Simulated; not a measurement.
# Neighbours in Ta₃Sn, shell by shell

Ta₃Sn in the cubic space group Pm3̄n; a = 5.261 Å. The picture shows the structure after relaxing cell and atoms with PBEsol.

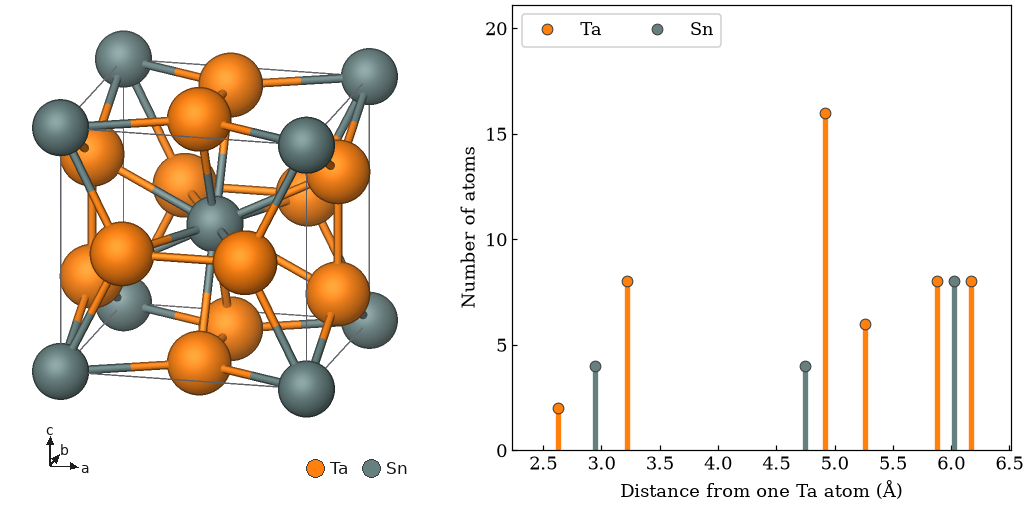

Counting outward from one Ta, the atoms come in shells: 2 Ta at 2.63 Å, 4 Sn at 2.94 Å, 8 Ta at 3.22 Å and 4 Sn at 4.74 Å. These are the distances at which a pair distribution function of the crystal peaks. The nearest atoms are Ta themselves.

| distance (Å) | element | atoms |
| --- | --- | --- |
| 2.631 | Ta | 2 |
| 2.941 | Sn | 4 |
| 3.222 | Ta | 8 |
| 4.742 | Sn | 4 |
| 4.921 | Ta | 16 |
| 5.261 | Ta | 6 |
| 5.882 | Ta | 8 |
| 6.028 | Sn | 8 |
| 6.169 | Ta | 8 |

Whether Ta₃Sn takes this structure at room conditions isn't tested here.

Run time: 13 s on 4 threads of Arm Neoverse V1, shared host (cell relaxation, PBEsol, Ta3Sn, 8 atoms, k-mesh 7×7×7, cutoff 420 eV).
